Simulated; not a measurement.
# Geometry relaxation of Ti5Al8 (part 1 of 3)

- system: Ti5Al8 (slab, 39 atoms in the cell)
- method: DFT PBE, scalar-relativistic, plane waves, PAW, no spin polarisation

The structure derives from an entry of the Crystallography Open Database. The input holds or restrains some coordinates. Forces given for the steps count only the free coordinates. It belongs to a series of runs on one base structure; here: Ti vacancy, atoms relaxed.

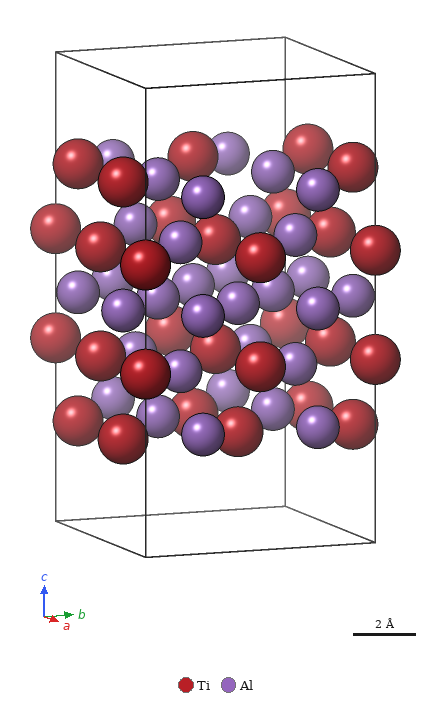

The structure as given in the input (spheres-only view of the cell of the calculation, with the vacuum cut short, seen slightly off an axis). An atom can appear more than once, as a periodic image.

### Key numbers

| quantity | value |
| --- | --- |
| outcome | converged under the restraints of the input |
| electrons treated | 252 |
| free energy | −50396.4327 eV |
| work function, top face | 4.14 eV |
| work function, bottom face | 3.71 eV |
| Fermi energy | 1.688 eV |
| gap on the k-point mesh | none (metallic) |
| final volume | 1627.41 Å³ |
| work function (upper face) | 4.14 eV |
| largest force (length of the vector) at the end, held atoms and coordinates included | 1.206 eV/Å |
| hardware | 4 threads of Arm Neoverse V2, 24 GiB of memory available, shared host |
| wall time | 5 min (CPU time 19 min) |
| peak memory | 5.4 GiB |

### Input file
```yaml
crystal:
  lattice:
    - [7.9182, 0.0, 0.0]
    - [0.0, 8.063, 0.0]
    - [0.0, 0.0, 25.4902688998]
  atoms:
    - { symbol: Ti, position: [0.25, 0.0, 0.3334605858] }
    - { symbol: Ti, position: [0.25, 0.5, 0.3334605858] }
    - { symbol: Ti, position: [0.75, 0.0, 0.3334605858] }
    - { symbol: Ti, position: [0.75, 0.5, 0.3334605858] }
    - { symbol: Al, position: [0.0, 0.25, 0.3462713068] }
    - { symbol: Al, position: [0.0, 0.75, 0.3462713068] }
    - { symbol: Al, position: [0.5, 0.25, 0.3462713068] }
    - { symbol: Al, position: [0.5, 0.75, 0.3462713068] }
    - { symbol: Al, position: [0.25, 0.25, 0.4164930573] }
    - { symbol: Al, position: [0.25, 0.75, 0.4164930573] }
    - { symbol: Al, position: [0.75, 0.25, 0.4164930573] }
    - { symbol: Al, position: [0.75, 0.75, 0.4164930573] }
    - { symbol: Ti, position: [0.0, 0.0, 0.4293037783] }
    - { symbol: Ti, position: [0.0, 0.5, 0.4293037783] }
    - { symbol: Ti, position: [0.5, 0.0, 0.4293037783] }
    - { symbol: Ti, position: [0.5, 0.5, 0.4293037783] }
    - { symbol: Al, position: [0.25, 0.0, 0.5] }
    - { symbol: Al, position: [0.25, 0.5, 0.5] }
    - { symbol: Al, position: [0.75, 0.0, 0.5] }
    - { symbol: Al, position: [0.75, 0.5, 0.5] }
    - { symbol: Al, position: [0.0, 0.25, 0.5] }
    - { symbol: Al, position: [0.0, 0.75, 0.5] }
    - { symbol: Al, position: [0.5, 0.25, 0.5] }
    - { symbol: Al, position: [0.5, 0.75, 0.5] }
    - { symbol: Ti, position: [0.0, 0.0, 0.5706962217] }
    - { symbol: Ti, position: [0.0, 0.5, 0.5706962217] }
    - { symbol: Ti, position: [0.5, 0.0, 0.5706962217] }
    - { symbol: Ti, position: [0.5, 0.5, 0.5706962217] }
    - { symbol: Al, position: [0.25, 0.25, 0.5835069427] }
    - { symbol: Al, position: [0.25, 0.75, 0.5835069427] }
    - { symbol: Al, position: [0.75, 0.25, 0.5835069427] }
    - { symbol: Al, position: [0.75, 0.75, 0.5835069427] }
    - { symbol: Al, position: [0.0, 0.25, 0.6537286932] }
    - { symbol: Al, position: [0.0, 0.75, 0.6537286932] }
    - { symbol: Al, position: [0.5, 0.25, 0.6537286932] }
    - { symbol: Al, position: [0.5, 0.75, 0.6537286932] }
    - { symbol: Ti, position: [0.25, 0.0, 0.6665394142] }
    - { symbol: Ti, position: [0.25, 0.5, 0.6665394142] }
    - { symbol: Ti, position: [0.75, 0.0, 0.6665394142] }
basis:
  ecutwfc: 420.0
  fft_grid_basis: typed
kpoints:
  mp_grid: { grid: [4, 4, 1] }
hamiltonian:
  xc: pbe
  pseudopotentials: { kind: paw }
scf:
  occupations: { method: gaussian, width: 0.1 }
output:
  forces: true
  eigenvalues: true
efield:
  axis: 3
  dipole_correction: true
  ramp_width: 0.04
relax:
  adjacent_minimum: "off"
  f_tol: 0.04
  max_steps: 40
  constraints: [{ sites: [0, 1, 2, 3, 4, 5, 6, 7, 8, 9, 10, 11, 12, 13, 14, 15] }]
```

Run as:
```bash
dft run input.yaml --threads 4 --pin off --max-ram 8847MiB --backend cpu --events-out ev --progress --plain --runs-dir out
```

### Output
```
Engine: dft, aarch64-unknown-linux-gnu
Pseudopotentials: kind: paw
Pseudopotential: Ti, paw, valence charge 12, recommended cutoff 420 eV (normal), Ti.paw
Pseudopotential: Al, paw, valence charge 3, recommended cutoff 420 eV (normal), Al.paw
Functional definition: PBE
  parameter kappa = 0.804
  parameter beta = 0.06672455060314922
  exchange = pbe_x(kappa = kappa, mu = beta*pi^2/3)
  correlation = pbe_c(beta = beta)
Crystal: 39 atoms, lattice volume = 1627.412 Å³
Basis set: ecut = 420 eV, 31805 PW (Γ), exchange–correlation on 108×108×360 points (8 copies of the dense FFT grid, shifted against one another)
Bands: 165, of which v1, the nominal top of the filled ones, is band 126 counted from 1 (125 counted from 0)
Symmetry: 4 space group operations
Space group: Pmm2 (ITA 25), of the structure as read, at distance tolerance 1.2e-4 Å
k-points: 9 of 16
Non-local potential: Ti, projectors of the file, l = 0: 3, l = 1: 2, l = 2: 3, l = 3: 1
Non-local potential: Al, projectors of the file, l = 0: 2, l = 1: 2, l = 2: 1
PAW form: soft (Blöchl's): semilocal exchange-correlation on the pseudo side does not see the compensation charge
PAW one-centre angular grid: Ti, 590 points (default); XC on 64 Gauss nodes
PAW one-centre angular grid: Al, 110 points (default); XC on 64 Gauss nodes
Initial density: superposition of atomic densities (neutral atoms: chi_scale 0, normalization atom), corrected by the library's trained network
Initial wavefunctions: pseudopotential atomic-orbital guess
Functional: x = pbe(κ = 0.804, μ = 0.2195149727645171), c = pbe(β = 0.06672455060314922)
SCF iter   1: F=—  HF=-50395.751765 eV  |F-HF|=—  |Δ(HF+E_count)|=         —  Δρ=3.46e-3  dr2=1.17e0  ethr=1.77e-3  p=-0.039 e·Å  D=-4.31e-3 V/Å  ΔV_dip=0.11 eV  dr2_dipole=9.54e-3  V_vac-E_F(+/−)=3.78/3.67 eV  ⟨swp⟩=8.2  Hψ=7181  notcnv=0
efield: sawtooth ramp at fractional position 0.9800 (placed from the atoms, in the widest stretch of the axis that holds none; the zero of the levels goes with the place), width 0.0400; the density the first Hamiltonian is built on has a dipole p = -0.039 e·Å; the dipole correction subtracts the counter field D = -4.31e-3 V/Å, which shifts the + side's vacuum level by +0.11 eV against the − side's; the planar-averaged density in the ramp window peaks in size at 3.2e-6 e/Å³
preconditioner: auto → LDOS  [metal: Δε(μ)=0.015 eV  Ē_g=3.876 eV  σ=0.100 eV  W_gap=0.09  n_scr=224 (ndim 8)  ℏωp=10.6 eV  f_vac=0.512  D(μ)=30.12/eV (n_scr^D=170)  β→1.0]
SCF iter   2: F=—  HF=-50395.720251 eV  |F-HF|=—  |Δ(HF+E_count)|=   3.15e-2  Δρ=1.46e-3  dr2=1.05e-1  ethr=4.63e-4  p=-0.061 e·Å  D=-6.75e-3 V/Å  ΔV_dip=0.17 eV  dr2_dipole=1.11e-2  V_vac-E_F(+/−)=3.92/3.75 eV  ⟨swp⟩=1.8  Hψ=1796  notcnv=0  defer=27
SCF iter   3: F=—  HF=-50395.719081 eV  |F-HF|=—  |Δ(HF+E_count)|=   1.17e-3  Δρ=4.52e-4  dr2=6.11e-3  ethr=4.15e-5  p=-0.065 e·Å  D=-7.18e-3 V/Å  ΔV_dip=0.18 eV  dr2_dipole=1.33e-6  V_vac-E_F(+/−)=3.91/3.73 eV  ⟨swp⟩=2.0  Hψ=1828  notcnv=0  defer=27
SCF iter   4: F=—  HF=-50395.720637 eV  |F-HF|=—  |Δ(HF+E_count)|=   1.56e-3  Δρ=1.46e-4  dr2=6.95e-4  ethr=2.42e-6  p=-0.064 e·Å  D=-7.13e-3 V/Å  ΔV_dip=0.18 eV  dr2_dipole=1.14e-5  V_vac-E_F(+/−)=3.92/3.74 eV  ⟨swp⟩=2.7  Hψ=2137  notcnv=0  defer=11
SCF iter   5: F=—  HF=-50395.720673 eV  |F-HF|=—  |Δ(HF+E_count)|=   3.53e-5  Δρ=4.44e-5  dr2=5.82e-5  ethr=2.76e-7  p=-0.064 e·Å  D=-7.15e-3 V/Å  ΔV_dip=0.18 eV  dr2_dipole=3.13e-6  V_vac-E_F(+/−)=3.92/3.74 eV  ⟨swp⟩=2.0  Hψ=1685  notcnv=0  defer=5
SCF iter   6: F=-50395.720672 eV  HF=-50395.720683 eV  |F-HF|=1.03e-5  |Δ(HF+E_count)|=   9.83e-6  Δρ=1.56e-5  dr2=1.40e-5  ethr=1.59e-8  p=-0.065 e·Å  D=-7.18e-3 V/Å  ΔV_dip=0.18 eV  dr2_dipole=1.65e-6  V_vac-E_F(+/−)=3.92/3.74 eV  ⟨swp⟩=16.8  Hψ=7458  notcnv=0
SCF 1 converged in 6 iterations: F = -50395.720672 eV  dr2 = 1.40e-5
  greatest PAW one-centre occupation: 0.999 electrons in one spin orbital (limit 2), on the Ti atom at site 26 (counted from 0), in its partial waves of l = 0
relax step   1: F+E_penalty+E_count = -50395.72067233 eV  Δ(F+E_penalty+E_count) = +0.000e0 eV  max|allowed force component| = 1.163e0 eV/Å  Δτ_max = 0.0000 Å  (6 SCF iters, dr2 threshold 4.00e-5 eV, accepted)
Initial density: handed on by an earlier stage of this run
Initial wavefunctions: those handed on with the density
SCF iter   1: F=—  HF=-50396.762442 eV  |F-HF|=—  |Δ(HF+E_count)|=         —  Δρ=1.08e-2  dr2=1.13e1  ethr=3.10e-3  p=-0.065 e·Å  D=-7.18e-3 V/Å  ΔV_dip=0.18 eV  dr2_dipole=3.09e0  V_vac-E_F(+/−)=3.96/3.78 eV  ⟨swp⟩=4.7  Hψ=3354  notcnv=0  defer=150
efield: sawtooth ramp at fractional position 0.9800 (handed on by an earlier solve), width 0.0400; the density the first Hamiltonian is built on has a dipole p = -0.065 e·Å; the dipole correction subtracts the counter field D = -7.18e-3 V/Å, which shifts the + side's vacuum level by +0.18 eV against the − side's; the planar-averaged density in the ramp window peaks in size at 2.2e-6 e/Å³
preconditioner: auto → LDOS  [metal: Δε(μ)=0.007 eV  Ē_g=3.914 eV  σ=0.100 eV  W_gap=0.04  n_scr=224 (ndim 8)  ℏωp=10.6 eV  f_vac=0.516  D(μ)=33.26/eV (n_scr^D=218)  β→1.0]
SCF iter   2: F=—  HF=-50396.397508 eV  |F-HF|=—  |Δ(HF+E_count)|=   3.65e-1  Δρ=3.30e-3  dr2=4.18e-1  ethr=3.10e-3  p=-0.086 e·Å  D=-9.55e-3 V/Å  ΔV_dip=0.24 eV  dr2_dipole=6.74e-2  V_vac-E_F(+/−)=3.97/3.73 eV  ⟨swp⟩=2.0  Hψ=1807  notcnv=0  defer=187
SCF iter   3: F=—  HF=-50396.394424 eV  |F-HF|=—  |Δ(HF+E_count)|=   3.08e-3  Δρ=2.26e-3  dr2=1.79e-1  ethr=1.66e-4  p=-0.127 e·Å  D=-1.41e-2 V/Å  ΔV_dip=0.36 eV  dr2_dipole=5.40e-3  V_vac-E_F(+/−)=4.08/3.72 eV  ⟨swp⟩=2.8  Hψ=2485  notcnv=0  defer=203
SCF iter   4: F=—  HF=-50396.375334 eV  |F-HF|=—  |Δ(HF+E_count)|=   1.91e-2  Δρ=5.02e-4  dr2=1.03e-2  ethr=7.11e-5  p=-0.127 e·Å  D=-1.42e-2 V/Å  ΔV_dip=0.36 eV  dr2_dipole=1.77e-3  V_vac-E_F(+/−)=4.08/3.72 eV  ⟨swp⟩=2.0  Hψ=2282  notcnv=0  defer=203
SCF iter   5: F=—  HF=-50396.376280 eV  |F-HF|=—  |Δ(HF+E_count)|=   9.46e-4  Δρ=1.12e-4  dr2=4.32e-4  ethr=4.07e-6  p=-0.134 e·Å  D=-1.49e-2 V/Å  ΔV_dip=0.38 eV  dr2_dipole=1.52e-5  V_vac-E_F(+/−)=4.10/3.72 eV  ⟨swp⟩=2.3  Hψ=2172  notcnv=0  defer=196
SCF iter   6: F=—  HF=-50396.376389 eV  |F-HF|=—  |Δ(HF+E_count)|=   1.09e-4  Δρ=5.09e-5  dr2=8.41e-5  ethr=1.71e-7  p=-0.137 e·Å  D=-1.52e-2 V/Å  ΔV_dip=0.39 eV  dr2_dipole=5.83e-7  V_vac-E_F(+/−)=4.10/3.72 eV  ⟨swp⟩=2.0  Hψ=2200  notcnv=0  defer=196
SCF iter   7: F=-50396.376399 eV  HF=-50396.376407 eV  |F-HF|=8.04e-6  |Δ(HF+E_count)|=   1.88e-5  Δρ=1.71e-5  dr2=1.23e-5  ethr=3.34e-8  p=-0.138 e·Å  D=-1.54e-2 V/Å  ΔV_dip=0.39 eV  dr2_dipole=1.81e-6  V_vac-E_F(+/−)=4.11/3.72 eV  ⟨swp⟩=19.0  Hψ=7825  notcnv=0
SCF 2 converged in 7 iterations: F = -50396.376399 eV  dr2 = 1.23e-5
  greatest PAW one-centre occupation: 0.999 electrons in one spin orbital (limit 2), on the Ti atom at site 37 (counted from 0), in its partial waves of l = 0
relax step   2: F+E_penalty+E_count = -50396.37639930 eV  Δ(F+E_penalty+E_count) = -6.557e-1 eV  max|allowed force component| = 1.951e-1 eV/Å  Δτ_max = 0.1916 Å  (7 SCF iters, dr2 threshold 8.45e-5 eV, accepted)
iter 1 solved again at ethr=1.10e-3 eV; its pass at ethr=3.10e-3 eV (dr2=2.76e0 eV) is discarded
SCF iter   1: F=—  HF=-50396.526076 eV  |F-HF|=—  |Δ(HF+E_count)|=         —  Δρ=5.25e-3  dr2=2.95e0  ethr=1.10e-3  p=-0.138 e·Å  D=-1.54e-2 V/Å  ΔV_dip=0.39 eV  dr2_dipole=6.30e-1  V_vac-E_F(+/−)=4.11/3.72 eV  ⟨swp⟩=1.0  Hψ=4340  notcnv=0  defer=206
efield: sawtooth ramp at fractional position 0.9800 (handed on by an earlier solve), width 0.0400; the density the first Hamiltonian is built on has a dipole p = -0.138 e·Å; the dipole correction subtracts the counter field D = -1.54e-2 V/Å, which shifts the + side's vacuum level by +0.39 eV against the − side's; the planar-averaged density in the ramp window peaks in size at 3.1e-6 e/Å³
preconditioner: auto → LDOS  [metal: Δε(μ)=0.010 eV  Ē_g=3.900 eV  σ=0.100 eV  W_gap=0.05  n_scr=224 (ndim 8)  ℏωp=10.6 eV  f_vac=0.510  D(μ)=32.47/eV (n_scr^D=210)  β→1.0]
SCF iter   2: F=—  HF=-50396.429518 eV  |F-HF|=—  |Δ(HF+E_count)|=   9.66e-2  Δρ=1.68e-3  dr2=1.39e-1  ethr=1.10e-3  p=-0.156 e·Å  D=-1.73e-2 V/Å  ΔV_dip=0.44 eV  dr2_dipole=3.56e-2  V_vac-E_F(+/−)=4.17/3.72 eV  ⟨swp⟩=2.4  Hψ=1514  notcnv=0  defer=206
SCF iter   3: F=—  HF=-50396.434131 eV  |F-HF|=—  |Δ(HF+E_count)|=   4.61e-3  Δρ=1.11e-3  dr2=4.90e-2  ethr=5.50e-5  p=-0.152 e·Å  D=-1.69e-2 V/Å  ΔV_dip=0.43 eV  dr2_dipole=4.39e-4  V_vac-E_F(+/−)=4.14/3.71 eV  ⟨swp⟩=2.9  Hψ=2211  notcnv=0  defer=206
SCF iter   4: F=—  HF=-50396.430066 eV  |F-HF|=—  |Δ(HF+E_count)|=   4.06e-3  Δρ=3.03e-4  dr2=3.59e-3  ethr=1.95e-5  p=-0.152 e·Å  D=-1.69e-2 V/Å  ΔV_dip=0.43 eV  dr2_dipole=3.18e-4  V_vac-E_F(+/−)=4.15/3.71 eV  ⟨swp⟩=2.0  Hψ=2142  notcnv=0  defer=206
SCF iter   5: F=—  HF=-50396.430143 eV  |F-HF|=—  |Δ(HF+E_count)|=   7.68e-5  Δρ=1.09e-4  dr2=4.30e-4  ethr=1.42e-6  p=-0.151 e·Å  D=-1.68e-2 V/Å  ΔV_dip=0.43 eV  dr2_dipole=2.22e-5  V_vac-E_F(+/−)=4.14/3.71 eV  ⟨swp⟩=2.8  Hψ=1787  notcnv=0  defer=206
SCF iter   6: F=—  HF=-50396.431180 eV  |F-HF|=—  |Δ(HF+E_count)|=   1.04e-3  Δρ=3.20e-5  dr2=3.47e-5  ethr=1.71e-7  p=-0.150 e·Å  D=-1.67e-2 V/Å  ΔV_dip=0.43 eV  dr2_dipole=5.89e-7  V_vac-E_F(+/−)=4.14/3.71 eV  ⟨swp⟩=2.0  Hψ=2071  notcnv=0  defer=206
SCF iter   7: F=—  HF=-50396.431187 eV  |F-HF|=—  |Δ(HF+E_count)|=   6.82e-6  Δρ=1.00e-5  dr2=3.67e-6  ethr=1.38e-8  p=-0.150 e·Å  D=-1.67e-2 V/Å  ΔV_dip=0.43 eV  dr2_dipole=7.05e-8  V_vac-E_F(+/−)=4.14/3.71 eV  ⟨swp⟩=2.1  Hψ=2093  notcnv=0  defer=206
SCF iter   8: F=-50396.431188 eV  HF=-50396.431188 eV  |F-HF|=3.22e-7  |Δ(HF+E_count)|=   1.40e-6  Δρ=4.21e-6  dr2=7.59e-7  ethr=9.44e-10  p=-0.150 e·Å  D=-1.67e-2 V/Å  ΔV_dip=0.42 eV  dr2_dipole=4.77e-8  V_vac-E_F(+/−)=4.14/3.71 eV  ⟨swp⟩=17.6  Hψ=7392  notcnv=0
SCF 3 converged in 8 iterations: F = -50396.431188 eV  dr2 = 7.59e-7
relax step   3: F+E_penalty+E_count = -50396.43118774 eV  Δ(F+E_penalty+E_count) = -5.479e-2 eV  max|allowed force component| = 6.724e-2 eV/Å  Δτ_max = 0.0968 Å  (8 SCF iters, dr2 threshold 2.38e-6 eV, accepted)
SCF iter   1: F=—  HF=-50396.432303 eV  |F-HF|=—  |Δ(HF+E_count)|=         —  Δρ=4.57e-4  dr2=1.61e-2  ethr=7.14e-5  p=-0.150 e·Å  D=-1.67e-2 V/Å  ΔV_dip=0.42 eV  dr2_dipole=1.86e-3  V_vac-E_F(+/−)=4.14/3.71 eV  ⟨swp⟩=1.7  Hψ=1836  notcnv=0  defer=19
efield: sawtooth ramp at fractional position 0.9800 (handed on by an earlier solve), width 0.0400; the density the first Hamiltonian is built on has a dipole p = -0.150 e·Å; the dipole correction subtracts the counter field D = -1.67e-2 V/Å, which shifts the + side's vacuum level by +0.42 eV against the − side's; the planar-averaged density in the ramp window peaks in size at 3.2e-6 e/Å³
preconditioner: auto → LDOS  [metal: Δε(μ)=0.017 eV  Ē_g=3.913 eV  σ=0.100 eV  W_gap=0.10  n_scr=224 (ndim 8)  ℏωp=10.6 eV  f_vac=0.511  D(μ)=31.16/eV (n_scr^D=190)  β→1.0]
SCF iter   2: F=—  HF=-50396.431643 eV  |F-HF|=—  |Δ(HF+E_count)|=   6.59e-4  Δρ=1.62e-4  dr2=1.03e-3  ethr=6.39e-6  p=-0.149 e·Å  D=-1.66e-2 V/Å  ΔV_dip=0.42 eV  dr2_dipole=1.83e-5  V_vac-E_F(+/−)=4.14/3.71 eV  ⟨swp⟩=1.1  Hψ=1749  notcnv=0  defer=17
SCF iter   3: F=—  HF=-50396.431684 eV  |F-HF|=—  |Δ(HF+E_count)|=   4.07e-5  Δρ=7.39e-5  dr2=2.95e-4  ethr=4.10e-7  p=-0.150 e·Å  D=-1.66e-2 V/Å  ΔV_dip=0.42 eV  dr2_dipole=1.66e-5  V_vac-E_F(+/−)=4.14/3.71 eV  ⟨swp⟩=2.6  Hψ=1926  notcnv=0  defer=17
SCF iter   4: F=—  HF=-50396.431687 eV  |F-HF|=—  |Δ(HF+E_count)|=   3.03e-6  Δρ=2.28e-5  dr2=2.87e-5  ethr=1.17e-7  p=-0.150 e·Å  D=-1.67e-2 V/Å  ΔV_dip=0.42 eV  dr2_dipole=1.63e-6  V_vac-E_F(+/−)=4.14/3.71 eV  ⟨swp⟩=2.0  Hψ=1726  notcnv=0  defer=17
SCF iter   5: F=—  HF=-50396.432649 eV  |F-HF|=—  |Δ(HF+E_count)|=   9.62e-4  Δρ=7.82e-6  dr2=2.52e-6  ethr=1.14e-8  p=-0.150 e·Å  D=-1.67e-2 V/Å  ΔV_dip=0.42 eV  dr2_dipole=8.82e-8  V_vac-E_F(+/−)=4.14/3.71 eV  ⟨swp⟩=2.0  Hψ=1888  notcnv=0  defer=17
SCF iter   6: F=—  HF=-50396.432650 eV  |F-HF|=—  |Δ(HF+E_count)|=   5.97e-7  Δρ=2.54e-6  dr2=2.22e-7  ethr=1.00e-9  p=-0.150 e·Å  D=-1.67e-2 V/Å  ΔV_dip=0.42 eV  dr2_dipole=3.51e-9  V_vac-E_F(+/−)=4.14/3.71 eV  ⟨swp⟩=2.0  Hψ=1751  notcnv=0  defer=17
SCF iter   7: F=-50396.432650 eV  HF=-50396.432650 eV  |F-HF|=1.60e-8  |Δ(HF+E_count)|=   1.84e-7  Δρ=6.20e-7  dr2=1.17e-8  ethr=3.97e-11  p=-0.150 e·Å  D=-1.67e-2 V/Å  ΔV_dip=0.42 eV  dr2_dipole=2.96e-11  V_vac-E_F(+/−)=4.14/3.71 eV  ⟨swp⟩=12.9  Hψ=6547  notcnv=0
SCF 4 converged in 7 iterations: F = -50396.432650 eV  dr2 = 1.17e-8
relax step   4: F+E_penalty+E_count = -50396.43265008 eV  Δ(F+E_penalty+E_count) = -1.462e-3 eV  max|allowed force component| = 9.016e-3 eV/Å  Δτ_max = 0.0111 Å  (7 SCF iters, accepted)
```
